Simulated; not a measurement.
# The substitutional impurity Br_Cl in Cd2P3Cl (C2/c) at charge 0

How does the lattice of Cd2P3Cl (C2/c) respond to Br_Cl at charge 0, and which states lie at the filling edge? The model is a cell of 24 host atoms with 1 Cl taken out and 1 Br put in.

Calculated with an electronic-structure code; plane-wave PAW DFT, PBEsol; relaxation and single points of a defect supercell.

### Step 1. Set-up

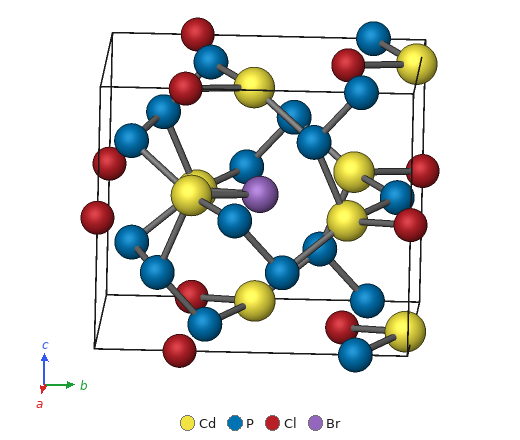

The cell as given, slightly off an axis (cadmium yellow, phosphorus blue, chlorine red, bromine purple). Bonds to atoms that aren't drawn are left out. Some periodic images of atoms are drawn too.

The cell holds 24 atoms: 8 Cd, 12 P, 3 Cl and 1 Br. Cell: a = 7.953 Å, b = 8.971 Å, c = 7.508 Å, α = 90.0°, β = 100.9°, γ = 90.0°. It derives from Cd2P3Cl (space group C2/c). Nearest the centre at fractional (0.500, 0.364, 0.250): Br22 at 0.00 Å, Cd2 at 2.67 Å, Cd3 at 2.67 Å, Cd1 at 3.36 Å, Cd4 at 3.36 Å, Cd7 at 3.67 Å, Cd6 at 3.67 Å, P13 at 3.73 Å.

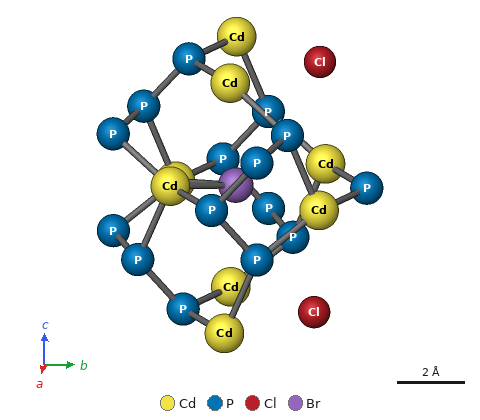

The atoms within 5 Å of the centre. Bonds to atoms that aren't drawn are left out.

Known beforehand: the electronic dielectric constant, principal values (8.33, 8.46, 9.98), and the static one, principal values (12.22, 13.62, 18.57), computed on the host (DFPT, PBEsol).

The cell's shortest repeat is 7.5 Å.

### Step 2. Relaxation, PBEsol

Each atom starts 0.03 Å or so off its site in a random direction: a symmetric start keeps its symmetry, and would miss off-centre moves and Jahn–Teller distortions. Forces are taken at the zone centre alone.

Contents of q0.relax/input.yaml:

```yaml
crystal:
  lattice:
    - [7.95332339, 0.0, -0.02037113]
    - [0.0, 8.97108647, 0.0]
    - [-1.39705222, 0.0, 7.37683381]
  atoms:
    - { symbol: Cd, position: [0.2422056, 0.65358823, 0.28983699] }
    - { symbol: Cd, position: [0.7422056, 0.15358823, 0.28983699] }
    - { symbol: Cd, position: [0.2577944, 0.15358823, 0.21016301] }
    - { symbol: Cd, position: [0.7577944, 0.65358823, 0.21016301] }
    - { symbol: Cd, position: [0.2577944, 0.84641177, 0.71016301] }
    - { symbol: Cd, position: [0.7577944, 0.34641177, 0.71016301] }
    - { symbol: Cd, position: [0.2422056, 0.34641177, 0.78983699] }
    - { symbol: Cd, position: [0.7422056, 0.84641177, 0.78983699] }
    - { symbol: P, position: [0.3818583, 0.95407315, 0.03215689] }
    - { symbol: P, position: [0.8818583, 0.45407315, 0.03215689] }
    - { symbol: P, position: [0.1181417, 0.45407315, 0.46784311] }
    - { symbol: P, position: [0.6181417, 0.95407315, 0.46784311] }
    - { symbol: P, position: [0.1181417, 0.54592685, 0.96784311] }
    - { symbol: P, position: [0.6181417, 0.04592685, 0.96784311] }
    - { symbol: P, position: [0.3818583, 0.04592685, 0.53215689] }
    - { symbol: P, position: [0.8818583, 0.54592685, 0.53215689] }
    - { symbol: P, position: [0.0, 0.30239195, 0.25] }
    - { symbol: P, position: [0.5, 0.80239195, 0.25] }
    - { symbol: P, position: [0.0, 0.69760805, 0.75] }
    - { symbol: P, position: [0.5, 0.19760805, 0.75] }
    - { symbol: Cl, position: [0.0, 0.86396487, 0.25] }
    - { symbol: Cl, position: [0.5, 0.36396487, 0.25] }
    - { symbol: Cl, position: [0.0, 0.13603513, 0.75] }
    - { symbol: Cl, position: [0.5, 0.63603513, 0.75] }
  supercell: [1, 1, 1]
  defects: [{ substitution: { at: 21, symbol: Br } }]
basis:
  ecutwfc: 420
  xc_grid: 2
hamiltonian:
  xc: pbesol
  pseudopotentials: { kind: paw, paw: { folder: soft_1 }, xc_functional: pbe }
kpoints:
  mp_grid: { grid: [1, 1, 1] }
scf:
  occupations: { method: fixed }
  max_iter: 60
output:
  forces: true
  charged_corrections:
    epsilon: [[8.35, 0.0, -0.17], [0.0, 8.46, 0.0], [-0.17, 0.0, 9.96]]
    static_epsilon: [[13.72, 0.0, 0.71], [0.0, 12.22, 0.0], [0.71, 0.0, 18.47]]
relax:
  f_tol: 0.02
  max_steps: 80
  random_displacement: { amplitude: 0.03, seed: 6464 }
checkpoint:
  write: "../q0.relax.run"
  compress: false
  write_wavefunctions: true
  write_every: 100000
```

Launch:

```bash
$ dft run input.yaml --threads 8 --pin off --max-ram 15073MiB --backend cpu --events-out ev --progress --plain --runs-dir out
```

Numbers of over 12 decimals in the logs are rounded to 6 here.

Log:

```text
[... repeated set-up lines and file paths are left out, and long positions are rounded to six places ...]
Engine: dft, aarch64-unknown-linux-gnu
Pseudopotentials: kind: paw
Pseudopotential: Cd, paw, valence charge 20, recommended cutoff 420 eV (normal), soft_1/Cd.paw
Pseudopotential: P, paw, valence charge 5, recommended cutoff 420 eV (normal), soft_1/P.paw
Pseudopotential: Cl, paw, valence charge 7, recommended cutoff 420 eV (normal), soft_1/Cl.paw
Pseudopotential: Br, paw, valence charge 7, recommended cutoff 420 eV (normal), soft_1/Br.paw
Functional definition: PBEsol
  exchange = pbesol_x
  correlation = pbesol_c
Crystal: 24 atoms, lattice volume = 526.081 Å³
Basis set: ecut = 420 eV, 10285 PW (Γ), exchange–correlation on 108×120×108 points (8 copies of the dense FFT grid, shifted against one another)
Bands: 149, of which v1, the nominal top of the filled ones, is band 124 counted from 1 (123 counted from 0)
Symmetry: 1 space group operations
k-points: 1
Non-local potential: Cd, projectors of the file, l = 0: 3, l = 1: 2, l = 2: 2, l = 3: 1
Non-local potential: P, projectors of the file, l = 0: 2, l = 1: 2, l = 2: 1
Non-local potential: Cl, projectors of the file, l = 0: 2, l = 1: 2, l = 2: 1
Non-local potential: Br, projectors of the file, l = 0: 2, l = 1: 2, l = 2: 2
PAW form: soft (Blöchl's): semilocal exchange-correlation on the pseudo side does not see the compensation charge
PAW frozen core: Cd, regenerated for the run's functional, and the local potential with it (the file was generated under x = pbe(κ = 0.804, μ = 0.219515), c = pbe(β = 0.066725))
PAW frozen core: P, regenerated for the run's functional, and the local potential with it (the file was generated under x = pbe(κ = 0.804, μ = 0.219515), c = pbe(β = 0.066725))
PAW frozen core: Cl, regenerated for the run's functional, and the local potential with it (the file was generated under x = pbe(κ = 0.804, μ = 0.219515), c = pbe(β = 0.066725))
PAW frozen core: Br, regenerated for the run's functional, and the local potential with it (the file was generated under x = pbe(κ = 0.804, μ = 0.219515), c = pbe(β = 0.066725))
PAW one-centre angular grid: Cd, 590 points (default); XC on 64 Gauss nodes
PAW one-centre angular grid: P, 110 points (default); XC on 64 Gauss nodes
PAW one-centre angular grid: Cl, 110 points (default); XC on 64 Gauss nodes
PAW one-centre angular grid: Br, 110 points (default); XC on 64 Gauss nodes
Initial density: superposition of atomic densities (chi_scale 0.1, normalization cell, long waves kept (reshape's long-wave potential 0.08 eV rms))
Initial wavefunctions: pseudopotential atomic-orbital guess
Functional: x = pbesol(κ = 0.804, μ = 0.123457), c = pbesol(β = 0.046)
SCF iter   1: F=—  HF=-80286.760671 eV  |F-HF|=—  |Δ(HF+E_count)|=         —  Δρ=5.10e-2  dr2=2.73e1  ethr=3.10e-3  ⟨swp⟩=6.0  Hψ=558  notcnv=0  defer=23
preconditioner: auto → Resta (q_TF=auto, 2.407 Å⁻¹)  ε∞=5.5  [insulator: Δε(μ)=1.155 eV  Ē_g=10.327 eV  n_scr=118 (ndim 8)  ℏωp=22.0 eV  f_vac=0.017  ε∞_Penn≈5.5]
SCF iter   2: F=—  HF=-80280.635130 eV  |F-HF|=—  |Δ(HF+E_count)|=    6.13e0  Δρ=1.94e-2  dr2=3.22e0  ethr=3.10e-3  ⟨swp⟩=3.0  Hψ=274  notcnv=0  defer=20
SCF iter   3: F=—  HF=-80279.818457 eV  |F-HF|=—  |Δ(HF+E_count)|=   8.17e-1  Δρ=7.89e-3  dr2=5.43e-1  ethr=1.30e-3  ⟨swp⟩=2.0  Hψ=168  notcnv=0  defer=23
SCF iter   4: F=—  HF=-80279.673764 eV  |F-HF|=—  |Δ(HF+E_count)|=   1.45e-1  Δρ=2.16e-3  dr2=2.65e-2  ethr=2.19e-4  ⟨swp⟩=4.0  Hψ=261  notcnv=0  defer=23
SCF iter   5: F=—  HF=-80279.674622 eV  |F-HF|=—  |Δ(HF+E_count)|=   8.58e-4  Δρ=9.67e-4  dr2=5.32e-3  ethr=1.07e-5  ⟨swp⟩=2.0  Hψ=283  notcnv=0  defer=23
SCF iter   6: F=—  HF=-80279.674630 eV  |F-HF|=—  |Δ(HF+E_count)|=   8.02e-6  Δρ=2.38e-4  dr2=5.57e-4  ethr=2.15e-6  ⟨swp⟩=2.0  Hψ=246  notcnv=0  defer=23
SCF iter   7: F=—  HF=-80279.674895 eV  |F-HF|=—  |Δ(HF+E_count)|=   2.65e-4  Δρ=7.89e-5  dr2=5.77e-5  ethr=2.25e-7  ⟨swp⟩=2.0  Hψ=220  notcnv=0  defer=23
SCF iter   8: F=-80279.674946 eV  HF=-80279.674941 eV  |F-HF|=4.79e-6  |Δ(HF+E_count)|=   4.62e-5  Δρ=2.53e-5  dr2=6.18e-6  ethr=4.03e-9  ⟨swp⟩=6.0  Hψ=544  notcnv=0
SCF 1 converged in 8 iterations: F = -80279.674946 eV  dr2 = 6.18e-6
  greatest PAW one-centre occupation: 1.000 electrons in one spin orbital (limit 2), on the Cd atom at site 2 (counted from 0), in its partial waves of l = 0
relax step   1: F+E_penalty+E_count = -80279.67494554 eV  Δ(F+E_penalty+E_count) = +0.000e0 eV  max|allowed force component| = 9.459e-1 eV/Å  Δτ_max = 0.0000 Å  (8 SCF iters, dr2 threshold 1.00e-5 eV, accepted)
[... the SCF cycles and remarks between the steps are left out from here to the last step ...]
relax step   2: F+E_penalty+E_count = -80279.92092753 eV  Δ(F+E_penalty+E_count) = -2.460e-1 eV  max|allowed force component| = 4.319e-1 eV/Å  Δτ_max = 0.1933 Å  (5 SCF iters, dr2 threshold 5.59e-5 eV, accepted)
relax step   3: F+E_penalty+E_count = -80279.96205332 eV  Δ(F+E_penalty+E_count) = -4.113e-2 eV  max|allowed force component| = 7.642e-2 eV/Å  Δτ_max = 0.0380 Å  (4 SCF iters, dr2 threshold 1.17e-5 eV, accepted)
relax step   4: F+E_penalty+E_count = -80279.96976195 eV  Δ(F+E_penalty+E_count) = -7.709e-3 eV  max|allowed force component| = 3.749e-2 eV/Å  Δτ_max = 0.0297 Å  (6 SCF iters, accepted)
relax step   5: F+E_penalty+E_count = -80279.97278335 eV  Δ(F+E_penalty+E_count) = -3.021e-3 eV  max|allowed force component| = 2.513e-2 eV/Å  Δτ_max = 0.0208 Å  (6 SCF iters, accepted)
SCF iter   1: F=—  HF=-80279.973715 eV  |F-HF|=—  |Δ(HF+E_count)|=         —  Δρ=5.66e-4  dr2=1.19e-3  ethr=5.06e-6  ⟨swp⟩=6.0  Hψ=330  notcnv=0  defer=23
SCF iter   2: F=—  HF=-80279.973504 eV  |F-HF|=—  |Δ(HF+E_count)|=   2.10e-4  Δρ=2.92e-4  dr2=2.39e-4  ethr=4.81e-7  ⟨swp⟩=3.0  Hψ=244  notcnv=0  defer=23
SCF iter   3: F=—  HF=-80279.973438 eV  |F-HF|=—  |Δ(HF+E_count)|=   6.66e-5  Δρ=4.46e-5  dr2=7.28e-6  ethr=9.65e-8  ⟨swp⟩=3.0  Hψ=212  notcnv=0  defer=23
SCF iter   4: F=—  HF=-80279.973481 eV  |F-HF|=—  |Δ(HF+E_count)|=   4.27e-5  Δρ=1.12e-5  dr2=8.09e-7  ethr=2.93e-9  ⟨swp⟩=2.0  Hψ=222  notcnv=0  defer=23
SCF iter   5: F=-80279.973481 eV  HF=-80279.973481 eV  |F-HF|=2.32e-8  |Δ(HF+E_count)|=   2.65e-8  Δρ=3.86e-6  dr2=9.92e-8  ethr=4.03e-11  ⟨swp⟩=6.0  Hψ=534  notcnv=0
SCF 6 converged in 5 iterations: F = -80279.973481 eV  dr2 = 9.92e-8
relax step   6: F+E_penalty+E_count = -80279.97348058 eV  Δ(F+E_penalty+E_count) = -6.972e-4 eV  max|allowed force component| = 8.755e-3 eV/Å  Δτ_max = 0.0137 Å  (5 SCF iters, accepted)
NSCF: frozen V_eff on 1 k-points
the band table was solved once a step of the walk had ended and its energy, with any forces and stress, was formed, with the checks that follow a solve (712 applications of the Hamiltonian). They found nothing against the state; [...]
SCF converged after 5 iterations
Free energy (F): -80279.973481 eV
Harris-Foulkes:  -80279.973481 eV  (|F-HF|=2.32e-8)
Internal energy: -80279.973481 eV  (E = F + TS)
E sigma→0 (E₀):  -80279.973481 eV
Fermi energy:    7.633682 eV
--- Per-component energies (eV) ---
  E_band       = -3953.202013
  E_kinetic    = 4942.386714
  E_local      = -33559.653671  (includes V_loc(G=0)·N_el)
  E_nonlocal   = 1516.753710
  E_hartree    = 15227.876060
  E_xc         = -2626.399887
  E_vxc        = -2758.531044  (∫ρ·V_xc dr)
  E_paw        = -42943.440728  (= ΣΔE_a)
  E_vpaw       = -4549.945752  (= ΣTr[D̂ρ^β])
  E_aug_tail   = 0.002887  (compensation charges beyond the density's cutoff)
  E_ewald      = -22841.114972
  E_core_change = 3.616408  (= ΣΔE_core)
  E_smearing   = -0.000000  (= −TS)
  E_closure    = -0.000000  (closes the sum)
  Σ components = -80279.973481   (vs F -80279.973481, Δ=0.00e0)
--- Forces (eV/Å), atoms counted from 1 ---
  atom   1  Cd     0.00079638    -0.00240618     0.00231617
  atom   2  Cd    -0.00076749     0.00247342    -0.00078664
  atom   3  Cd     0.00298955     0.00114365    -0.00538186
  atom   4  Cd     0.00248106    -0.00355221    -0.00435044
  atom   5  Cd     0.00212229    -0.00335373    -0.00875379
  atom   6  Cd     0.00247000     0.00129427    -0.00237618
  atom   7  Cd     0.00183488     0.00202222     0.00188160
  atom   8  Cd    -0.00409157    -0.00492839    -0.00074141
  atom   9  P      0.00004691     0.00071078     0.00546759
  atom  10  P     -0.00484116     0.00001165    -0.00245254
  atom  11  P      0.00272211    -0.00397611     0.00131916
  atom  12  P      0.00068100    -0.00421770     0.00810142
  atom  13  P      0.00542331     0.00093270     0.00133578
  atom  14  P     -0.00108240     0.00474541     0.00810121
  atom  15  P      0.00074747    -0.00011108     0.00453765
  atom  16  P     -0.00303476     0.00151544    -0.00365126
  atom  17  P     -0.00505010     0.00111471     0.00294712
  atom  18  P     -0.00715000     0.00099768    -0.00655277
  atom  19  P     -0.00320037    -0.00049487     0.00294740
  atom  20  P     -0.00815096    -0.00064501    -0.00716543
  atom  21  Cl     0.00435824     0.00679815    -0.00084373
  atom  22  Br     0.00274052     0.00667472     0.00294895
  atom  23  Cl     0.00398279    -0.00684510    -0.00115234
  atom  24  Cl     0.00392463     0.00013514     0.00232674
  max |Σ_I F_I| component: 4.77e-5 eV/Å
--- Band table (eV) ---
  k-point 0: bands = ["-94.2978", "-94.2965", "-94.2768", "-94.2753", [... 141 left out ...] "12.6280", "12.7852", "12.9218", "13.5026"]
--- Relaxed structure (6 steps of the walk, 6 accepted, 0 SCFs on fresh bases) ---
  F+E_penalty+E_count = -80279.97348058 eV   max|allowed force component| = 8.755e-3 eV/Å
  atoms:
    - { symbol: Cd, position: [0.244630, 0.653286, 0.291450] }
    - { symbol: Cd, position: [0.750738, 0.147938, 0.293949] }
    - { symbol: Cd, position: [0.250391, 0.148182, 0.207166] }
    - { symbol: Cd, position: [0.755424, 0.652836, 0.208075] }
    - { symbol: Cd, position: [0.256551, 0.847416, 0.708416] }
    - { symbol: Cd, position: [0.756283, 0.347727, 0.707329] }
    - { symbol: Cd, position: [0.245264, 0.348460, 0.792284] }
    - { symbol: Cd, position: [0.743298, 0.846694, 0.792629] }
    - { symbol: P, position: [0.384942, 0.951210, 0.031946] }
    - { symbol: P, position: [0.884526, 0.451909, 0.031582] }
    - { symbol: P, position: [0.116322, 0.452183, 0.467954] }
    - { symbol: P, position: [0.615362, 0.951079, 0.468774] }
    - { symbol: P, position: [0.114521, 0.549879, 0.967710] }
    - { symbol: P, position: [0.615061, 0.048840, 0.968371] }
    - { symbol: P, position: [0.385411, 0.048986, 0.532321] }
    - { symbol: P, position: [0.886116, 0.549760, 0.531881] }
    - { symbol: P, position: [0.000375, 0.304794, 0.249876] }
    - { symbol: P, position: [0.500324, 0.804137, 0.250324] }
    - { symbol: P, position: [-9.968051328301808e-6, 0.697855, 0.749836] }
    - { symbol: P, position: [0.500702, 0.196688, 0.750329] }
    - { symbol: Cl, position: [-0.000203, 0.875475, 0.248823] }
    - { symbol: Br, position: [0.500269, 0.384190, 0.250784] }
    - { symbol: Cl, position: [0.000343, 0.128347, 0.747290] }
    - { symbol: Cl, position: [0.499667, 0.626394, 0.751872] }
```

Wall time 7.9 s (8 threads of Arm Neoverse V2, shared host); peak memory 0.59 GiB; 38 s of CPU time.

The steps of the relaxation:

| step | energy less that of the first step (eV) | largest force component (eV/Å) |
| --- | --- | --- |
| 1 | 0.0000 | 0.9459 |
| 2 | -0.2460 | 0.4319 |
| 3 | -0.2871 | 0.0764 |
| 4 | -0.2948 | 0.0375 |
| 5 | -0.2978 | 0.0251 |
| 6 | -0.2985 | 0.0088 |

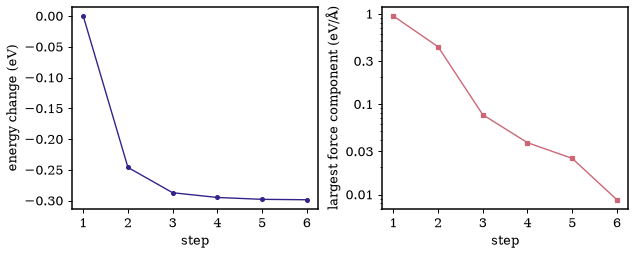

Energy and largest force along the relaxation.

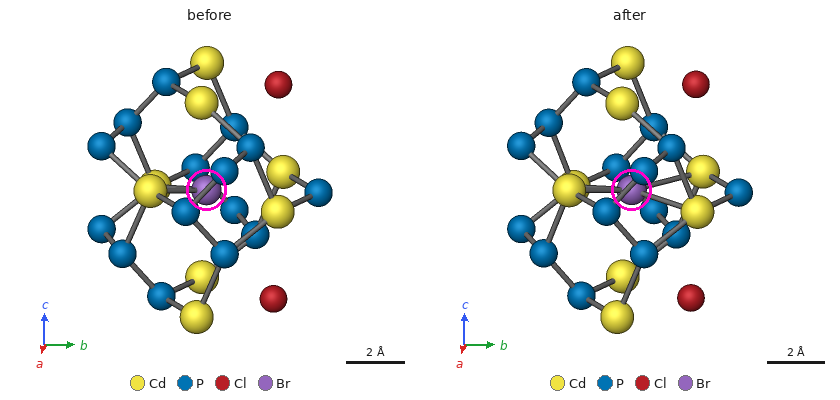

Before and after: the atoms that start within 5 Å of the centre. Br22, which moves most, is ringed if it is among them. Bonds to atoms that aren't drawn are left out.

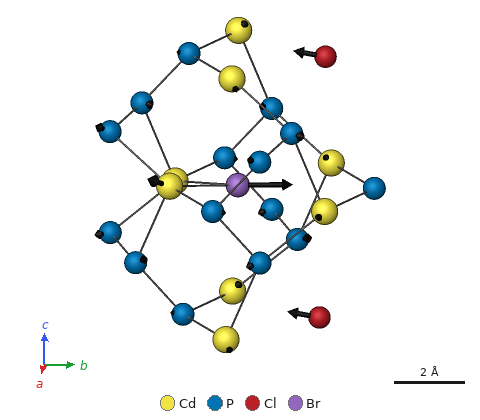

Displacements in the relaxation from the typed sites near the centre, exaggerated, the mean shift taken out; the longest in the cell stands for 0.18 Å. Bonds to atoms that aren't drawn are left out.

The atoms that moved most (Å, from the sites as typed, ahead of the random displacement, the mean shift of all atoms taken out):

| atom | dx | dy | dz | length |
| --- | --- | --- | --- | --- |
| Br22 | -0.001 | 0.176 | 0.005 | 0.176 |
| Cl21 | -0.002 | 0.098 | -0.009 | 0.098 |
| Cl24 | -0.007 | -0.092 | 0.014 | 0.093 |
| Cd2 | 0.060 | -0.056 | 0.030 | 0.087 |
| Cd3 | -0.057 | -0.054 | -0.022 | 0.081 |
| Cl23 | 0.004 | -0.074 | -0.020 | 0.077 |
| P16 | 0.032 | 0.029 | -0.002 | 0.043 |
| P13 | -0.031 | 0.030 | -0.001 | 0.043 |

The relaxed structure:

```xyz
24
Lattice="7.9533 0.0000 -0.0204 0.0000 8.9711 0.0000 -1.3971 0.0000 7.3768" Properties=species:S:1:pos:R:3 pbc="T T T"
Cd    1.5385    5.8607    2.1450
Cd    5.5602    1.3272    2.1531
Cd    1.7020    1.3294    1.5231
Cd    5.7174    5.8566    1.5195
Cd    1.0507    7.6022    5.2206
Cd    5.0268    3.1195    5.2024
Cd    0.8438    3.1261    5.8396
Cd    4.8043    7.5958    5.8320
P     3.0169    8.5334    0.2278
P     6.9908    4.0541    0.2150
P     0.2714    4.0566    3.4496
P     4.2393    8.5322    3.4455
P    -0.4411    4.9330    7.1363
P     3.5389    0.4382    7.1310
P     2.3216    0.4395    3.9190
P     6.3045    4.9319    3.9055
P    -0.3461    2.7343    1.8433
P     3.6295    7.2140    1.8364
P    -1.0476    6.2605    5.5314
P     2.9340    1.7645    5.5249
Cl   -0.3492    7.8540    1.8355
Br    3.6284    3.4466    1.8398
Cl   -1.0413    1.1514    5.5126
Cl    2.9236    5.6194    5.5363
```

The largest force component ends at 0.0088 eV/Å, within the tolerance of 0.02 eV/Å. The energy fell by 0.30 eV, counted from the randomly displaced start.

Neighbours of Br22 at the end:

| atom | distance (Å) |
| --- | --- |
| Cd3 | 2.880 |
| Cd2 | 2.885 |
| Cd4 | 3.205 |
| Cd1 | 3.208 |
| Cd6 | 3.656 |
| Cd7 | 3.665 |
| P16 | 3.693 |
| P13 | 3.699 |

[end of part 1 of 2]

[Logs are printed without paths, hosts, clocks, repeated set-up lines and the standing remarks that a program may print on its own settings, such as how far it seeks lower states.]

[Hosts, paths, dates, database ids (printed as entryN), source tags and the programs' standing remarks are cut or masked in the printed files.]

[A defect's name tells the site on which it was built; relaxed atoms can leave that site.]

[For some hosts the program warned that the k-mesh of the response run may be too coarse for force constants and the static dielectric constant; such warnings are not shown here.]
